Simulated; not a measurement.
# Sn_Ga in GaN (P6_3mc), charge 0, part 2 of 2

How does the lattice of GaN (P6_3mc) respond to Sn_Ga at charge 0, and which states lie at the filling edge? The model is a cell of 72 host atoms with 1 Ga taken out and 1 Sn put in.

Plane-wave PAW DFT, r2SCAN; relaxation and single points of a defect supercell.

So far: Starting point; Relaxing the atoms, r2SCAN.

### Step 2. Relaxing the atoms, r2SCAN (continued)

Level of this step: plane-wave PAW DFT, r2SCAN; relaxation of all atoms of a defect supercell; PAW set soft_1.

Step by step:

```
step  energy less that of the first step (eV)  largest force component (eV/Å)
   1                                   0.0000                          3.8864
   2                                  -2.1518                          1.1427
   3                                  -2.6693                          0.3325
   4                                  -2.6934                          0.1429
   5                                  -2.6964                          0.0272
   6                                  -2.6966                          0.0111
```

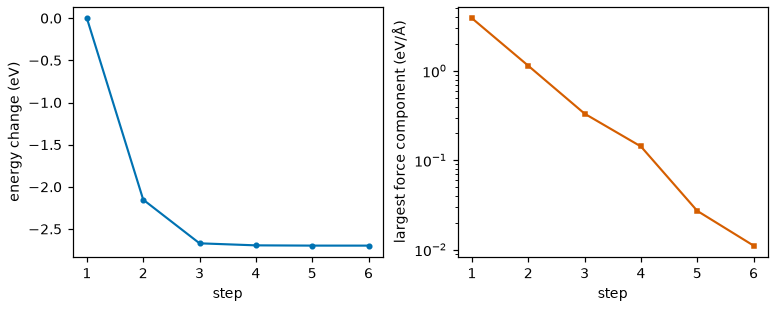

Energy and largest force along the relaxation.

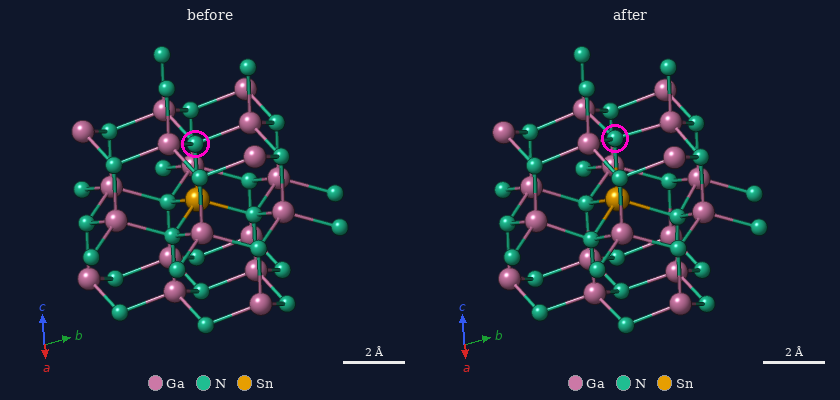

Before and after: the atoms that start within 5 Å of the centre. N40, which moves most, is ringed if it is among them.

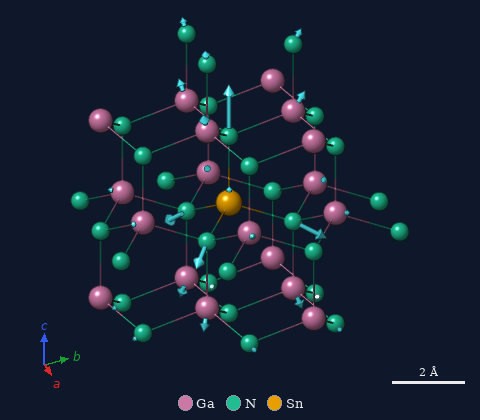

Displacements in the relaxation from the typed sites near the centre, exaggerated, the mean shift taken out; the longest in the cell stands for 0.22 Å.

The atoms that moved most (Å, from the sites as typed, ahead of the random displacement, the mean shift of all atoms taken out):

```
atom      dx      dy      dz  length
 N40  -0.002   0.000   0.219   0.219
 N11  -0.114  -0.066  -0.075   0.152
 N43  -0.001   0.132  -0.075   0.152
 N35   0.110  -0.063  -0.077   0.149
Ga33   0.026  -0.015  -0.062   0.069
Ga13  -0.029  -0.017   0.057   0.066
Ga45   0.000   0.033   0.057   0.066
Ga41   0.003   0.025  -0.060   0.065
```

The largest force component ends at 0.0111 eV/Å, within the tolerance of 0.02 eV/Å. The energy fell by 2.70 eV, counted from the randomly displaced start.

Neighbours of Sn34 at the end:

```
atom  distance (Å)
 N35         2.103
 N11         2.103
 N43         2.104
 N40         2.144
 Ga2         3.209
Ga10         3.209
Ga66         3.209
Ga26         3.210
Ga58         3.210
Ga42         3.211
Ga37         3.219
Ga13         3.219
Ga45         3.220
 N36         3.257
 Ga9         3.262
Ga41         3.263
```

### Step 3. Single point

The relaxed structure is kept and the sampling changed to a 2×2×2 shifted mesh. This run also reports how far each state near the gap is spread, and the spin density at the nuclei.

The sampling is now a 2×2×2 shifted mesh.

The input, q0_M1.point/input.yaml:

```yaml
crystal:
  checkpoint: "../q0_M1.relax.run"
  host: checkpoint
basis:
  ecutwfc: 500
  xc_grid: 2
hamiltonian:
  xc: r2scan
  pseudopotentials: { kind: paw, paw: { folder: soft_1 } }
kpoints:
  mp_grid: { grid: [2, 2, 2], shift: [0.5, 0.5, 0.5] }
magnetization:
  spin_polarized: true
  initial_magnetization: 1
  spin_locking: { lock_magnetization: hard }
scf:
  occupations: { method: fermi_dirac, width: 0.01 }
  max_iter: 80
output:
  forces: true
  eigenvalues: true
  charged_corrections:
    epsilon: [5.83, 5.83, 6.02]
    static_epsilon: [10.1, 10.1, 11.19]
    defect_position: [0.444444, 0.555556, 0.499553]
  eigenstates: { localisation: true }
  populations: true
  efg: {}
checkpoint:
  read: "../q0_M1.relax.run"
  write: "../q0_M1.point.run"
  compress: false
  write_wavefunctions: false
  write_every: 100000
```

Run with:

```
$ dft run input.yaml --threads 8 --pin off --max-ram 15073MiB --backend cpu --events-out ev --progress --plain --runs-dir out
```

Numbers of over 12 decimals in the logs are rounded to 6 here.

What it wrote:

```text
[...]
crystal.checkpoint: the structure is that of <dir>, a `relax` run, at its step 6: its result, under r2scan at a charge of 0 e; 72 atoms read, 0 with a starting moment; crystal.structure_sha256 for this input is
Sn: output.efg is read without spin–orbit coupling, which moves field gradients at and beside such atoms by some per cent and up to a factor of two; PAW files take it under magnetization.noncollinear and magnetization.spin_orbit
[...]
Crystal: 72 atoms, lattice volume = 818.845 Å³
Basis set: ecut = 500 eV, 20899 PW (Γ), exchange–correlation on 144×144×160 points (8 copies of the dense FFT grid, shifted against one another)
Bands: 397, of which v1, the nominal top of the filled ones, is band 325 counted from 1 (324 counted from 0)
Symmetry: 1 space group operations
[...]
k-points: 4 of 8 (time reversal used)
[...]
Stability of the state it starts from, as read at its close in the collinear treatment: not read, because the mixer in use, unlike msr1, does not test its closes by its own steps (another_mixer); its run was given moments
Starting moments: Σ|m| = 1 μB on 72 of 72 sites; this step starts from the density that it was given
[...]
SCF iter  12: F=-152594.884236 eV  HF=-152594.884236 eV  |F-HF|=1.02e-9  |Δ(HF+E_count)|=  5.53e-10  Δρ=5.64e-7 (↑5.43e-7 ↓5.64e-7)  dr2=4.68e-9  dr2_τ=5.20e-11  dr2_m=1.31e-10  M=1.000 μB ∫|m|=1.103 μB  ethr=3.34e-12  ⟨swp⟩=3.0  Hψ=7893  notcnv=0
SCF 1 converged in 12 iterations: F = -152594.884236 eV  dr2 = 4.68e-9
[...]
this state was not tested for a lower state beside it, because the mixer in use, unlike msr1, does not test its closes by its own steps (another_mixer; see scf.mixing.algorithm and scf.lower_state_search)
SCF converged after 12 iterations
Magnetization: 1.0000 μB (325.0000 up, 324.0000 down)
Absolute magnetization: 1.0878 μB (∫|ρ↑−ρ↓|, with the PAW one-centre terms)
[...]
Per-site moments (μB) at R_I (Å): [(0.000455877, 0.800518), (0.000725444, 0.794736), (0.00918006, 0.801584), [... 69 left out ...]
Free energy (F): -152594.884236 eV
[...]
Internal energy: -152594.884236 eV  (E = F + TS)
E sigma→0 (E₀):  -152594.884236 eV
Fermi energy:    12.801333 (↑ 13.156601, ↓ 11.132200) eV
[...]
--- Forces (eV/Å), atoms counted from 1 ---
  atom   1  Ga    -0.01848703    -0.00743123    -0.01314073
  atom   2  Ga    -0.02889027    -0.09318664     0.01766108
  [... 8 atoms left out ...]
  atom  11  N      0.20817872     0.15628566     0.13050145
  [... 14 atoms left out ...]
  atom  26  Ga     0.01982605    -0.08040124     0.01703939
  [... 7 atoms left out ...]
  atom  34  Sn     0.00344352     0.00415334    -0.04043694
  atom  35  N     -0.17820758     0.09681084     0.15000487
  [... 4 atoms left out ...]
  atom  40  N      0.02045800     0.00599385    -0.36912064
  [... 1 atom left out ...]
  atom  42  Ga    -0.03638707     0.03175679     0.01527081
  atom  43  N     -0.02618556    -0.25341404     0.13766672
  [... 14 atoms left out ...]
  atom  58  Ga     0.08549539     0.02912551     0.01789089
  [... 7 atoms left out ...]
  atom  66  Ga     0.07307863     0.06610939     0.01775712
  [... 6 atoms left out ...]
  max |Σ_I F_I| component: 2.14e-3 eV/Å
--- PAW observables at the nuclei: V_zz in 10²¹ V/m², potentials from the cell's mean, atoms counted from 1 ---
  [... 2 lines on atoms farther from the defect left out ...]
  atom   2  Ga V_zz =    -1.362910   η = 0.0842   by run symmetry: allowed
            electrostatic potential = -4135.466235 V   contact ρ = 191345.219994 e/Å³   contact ρ_s (e/Å³): all electrons +0.300511, valence +0.297015
  [... 16 lines on atoms farther from the defect left out ...]
  atom  11  N  V_zz =    +0.560089   η = 0.0187   by run symmetry: allowed
[...]
atom  26  Ga V_zz =    -1.382339   η = 0.1073   by run symmetry: allowed
[...]
atom  34  Sn V_zz =    +1.130562   η = 0.1813   by run symmetry: allowed
[...]
atom  35  N  V_zz =    +0.619155   η = 0.0338   by run symmetry: allowed
[...]
atom  40  N  V_zz =    +0.412375   η = 0.0316   by run symmetry: allowed
[...]
atom  42  Ga V_zz =    -1.489796   η = 0.1226   by run symmetry: allowed
[...]
atom  43  N  V_zz =    +0.564648   η = 0.0235   by run symmetry: allowed
[...]
atom  58  Ga V_zz =    -1.370414   η = 0.1100   by run symmetry: allowed
[...]
atom  66  Ga V_zz =    -1.361152   η = 0.0985   by run symmetry: allowed
[...]
--- Band table (eV; the first three rows and the last of 8) ---
[...]
[... further k-points left out ...]
--- Löwdin populations: 72 sites ---
  site symbol       q [e]    m [muB]
     0     Ga     12.1499     0.0020
     1     Ga     12.1721     0.0092
  [... 8 atoms left out ...]
    10      N      5.8543     0.0842
  [... 14 atoms left out ...]
    25     Ga     12.1716     0.0088
  [... 7 atoms left out ...]
    33     Sn     12.6273     0.1456
    34      N      5.8547     0.0843
  [... 4 atoms left out ...]
    39      N      5.8546     0.1280
  [... 1 atom left out ...]
    41     Ga     12.1714     0.0090
    42      N      5.8543     0.0843
  [... 14 atoms left out ...]
    57     Ga     12.1715     0.0087
  [... 7 atoms left out ...]
    65     Ga     12.1723     0.0092
  [... 6 atoms left out ...]
  spilling = 0.001787 (of n_electrons = 649.000000)
```

The job ended after 4.5 min (8 threads of Arm Neoverse V1, shared host; peak memory 9.9 GiB; 35 min of CPU time).

Under r2SCAN at a 2×2×2 shifted mesh the largest force component on this structure is 0.37 eV/Å, so it isn't at rest in these settings.

From eigenstates.tsv, first k-point; energies on the run's zero. The participation number counts the atoms that a state is spread over, of 72; bands count from 0.

```
spin  band  energy (eV)  occupation  participation  largest share on  share
down   318        9.006        1.00           39.8               N39   0.04
down   319        9.013        1.00           41.5               N44   0.04
down   320        9.072        1.00           43.4               N60   0.04
down   321        9.083        1.00           45.9               N15   0.04
down   322        9.304        1.00           48.1               N56   0.03
down   323        9.350        1.00           47.7               N31   0.03
down   324       13.235        0.00           23.4              Sn34   0.13
down   325       13.831        0.00           36.8              Sn34   0.10
down   326       14.274        0.00           59.3               N19   0.03
down   327       14.369        0.00           53.1              Sn34   0.05
down   328       14.514        0.00           65.8              Sn34   0.03
  up   319        8.993        1.00           41.9               N44   0.05
  up   320        9.048        1.00           45.5               N60   0.04
  up   321        9.056        1.00           43.3               N19   0.04
  up   322        9.279        1.00           47.4               N56   0.03
  up   323        9.325        1.00           46.9               N55   0.03
  up   324       12.876        1.00           12.0              Sn34   0.20
  up   325       13.690        0.00           55.6              Sn34   0.06
  up   326       14.203        0.00           53.0              Sn34   0.05
  up   327       14.277        0.00           47.6              Sn34   0.07
  up   328       14.460        0.00           63.2              Sn34   0.04
  up   329       14.594        0.00           63.5              Sn34   0.03
```

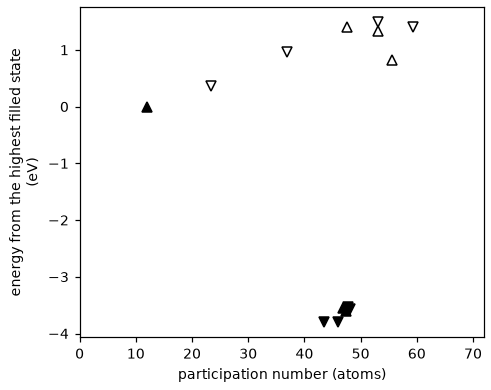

States next to the filling edge at the first k-point: energy against spread. Filled marks are occupied, open marks empty; triangles up and down are the spins.

Valence electrons by atom (Löwdin), nearest atoms first, with the excess over far atoms of the same element, which can also hold differences between inequivalent host sites (the log counts sites from 0):

```
atom  distance from the centre (Å)  electrons  excess
Sn34                          0.02     12.627       -
 N35                          2.09      5.855   0.033
 N43                          2.10      5.854   0.033
 N11                          2.10      5.854   0.033
 N40                          2.16      5.855   0.033
Ga58                          3.21     12.171   0.020
Ga26                          3.21     12.172   0.020
Ga66                          3.21     12.172   0.021
```

The largest moments in the atoms' spheres: N40 0.11, N43 0.07, N11 0.07, N35 0.07, Sn34 0.05, N51 0.01 μB.

Contact couplings A = (2/3) μ0 ge μB gN μN ρs / (2S h), for each element's most abundant magnetic isotope:

```
atom  isotope  distance from the centre (Å)  contact spin density (e/Å³)  A (MHz)
Sn34    119Sn                          0.02                         32.5  -8067.4
 N40      14N                          2.16                         2.01     96.3
 N35      14N                          2.09                         1.49     71.4
 N43      14N                          2.10                         1.43     68.7
 N11      14N                          2.10                         1.43     68.5
Ga33     69Ga                          3.25                        0.392     62.4
Ga61     69Ga                          5.51                        0.371     59.2
Ga29     69Ga                          5.51                        0.370     59.0
Ga41     69Ga                          3.25                        0.365     58.1
 Ga9     69Ga                          3.25                        0.364     58.0
```

From the caveats of place-levels on the r2SCAN run of this state at a 2×2×2 shifted mesh, each cut to its opening words:

- charge 0 (1 μB): a band-filling correction moves a carrier to the host's band edge, which changes its energy by -0.491 eV
- charge 0 (1 μB): its displacements don't fall off away from the defect: farther atoms stand 0.013 Å off the host's places
- charge 0 (1 μB): its moments are held at its close (magnetization.spin_locking), by a field of 0.075 eV a Bohr magneton, and its energy and levels are of the state that this [...]
- charge 0 (1 μB): flagged: stability check not made

### Step 4. Results

- charge: 0
- total moment: 1.00 μB, locked in the input
- energy gained in the first finished relaxation of this state as set up: 2.70 eV, from the randomly displaced start
- largest displacement from the ideal sites: 0.22 Å
- neighbours of Sn34: N 2.10, N 2.10, N 2.10, N 2.14, Ga 3.21, Ga 3.21, Ga 3.21, Ga 3.21, Ga 3.21, Ga 3.21, Ga 3.22, Ga 3.22, Ga 3.22, N 3.26 Å
- move of Sn34 off its site: 0.03 Å
- states at the filling edge: highest filled above lowest empty
- largest moment in an atom's sphere: 0.11 μB on N40

What this shows: At charge 0 the cell relaxes by 2.70 eV from its start (a figure that depends in part on that start) in its first finished relaxation; after the last one (r2SCAN) atoms stand up to 0.22 Å from the ideal sites. place-levels (r2SCAN) holds charge 0 at 1 μB, and puts (+1/0) at 2.61 eV (with band filling) and (0/−1) at 3.86 eV (with band filling) above the valence top, with a gap of 2.35 eV. The energy fell by 2.697 eV from the randomly displaced start; against the sites as typed, N40 ends farthest off, by 0.22 Å, once the mean shift is taken out. Under r2SCAN at a 2×2×2 shifted mesh, the highest filled level lies above the lowest empty one, over k-points or spin channels, under a smearing of 0.01 eV. Under r2SCAN at a 2×2×2 shifted mesh, the place-levels run that reads this state adds a band-filling term of -0.49 eV, which it does where it finds carriers beyond a band edge of the host. Under r2SCAN the spin or a carrier reads as spread out; as far as it is, those hyperfine couplings shrink as the cell grows and aren't those of a centre alone. Keep in mind: r2SCAN makes the gap too small and tends to spread out bound carriers; spin–orbit coupling, which can matter with heavy atoms, is left out; force components of up to 0.37 eV/Å remain in a run at the final settings.

[Logs are printed without paths, hosts, clocks, repeated set-up lines and the standing remarks that a program may print on its own settings, such as how far it seeks lower states.]

[Hosts, paths, dates, database ids (printed as entryN), source tags and the programs' standing remarks are cut or masked in the printed files.]

[A defect's name tells the site on which it was built; relaxed atoms can leave that site.]

[For some hosts the program warned that the k-mesh of the response run may be too coarse for force constants and the static dielectric constant; such warnings are not shown here.]
